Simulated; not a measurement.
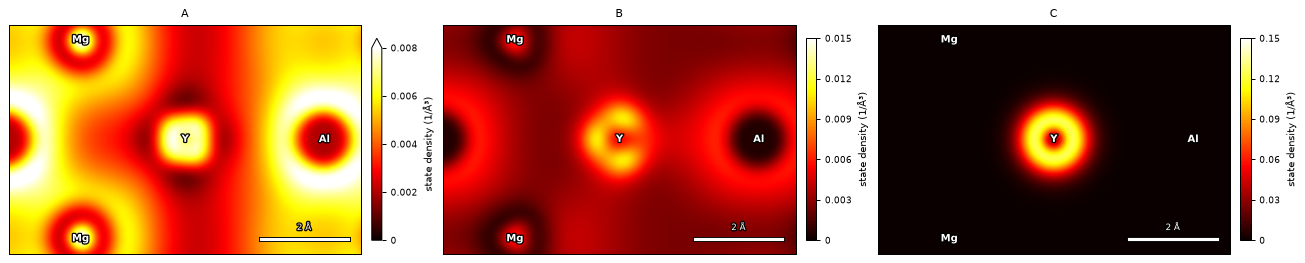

YMgAl: densities of the states in three energy windows, on the (100) plane of the conventional cell.

Space group P-62m; the calculation finds a residual pressure of about −3 GPa at this fixed cell. The cell comes from a database of computed structures, not from a measurement.

The calculation used an electronic-structure code, DFT LDA, scalar-relativistic, plane waves, PAW.

Core electrons are frozen (PAW), so the fields are smoothed inside the atomic spheres.

Match the panels to the energy ranges (zero at the Fermi level): −22.76 to −22.44 eV, −4.8 to −2.4 eV and −1.2 to 0.0 eV.

Panel A: −4.8 to −2.4 eV, the middle third of the occupied valence band, mainly Al 3p (35 %), Y 4d (25 %) and Al 3s (20 %).
Panel B: −1.2 to 0.0 eV, the filled states just under the Fermi level, mainly Al 3p (50 %) and Y 4d (45 %).
Panel C: −22.76 to −22.44 eV, a separate group of bands (semicore or deep states), mainly Y 4p (over 95 %).
The characters are Löwdin shares on a minimal set of atomic orbitals. At the bottom of an sp band the diffuse p orbitals of such a set take a share of s-like charge between the atoms, so the p share there is overstated.

Cost of the run: 42 s on 2 threads of Arm Neoverse N1 (shared host), peak memory 0.57 GiB.
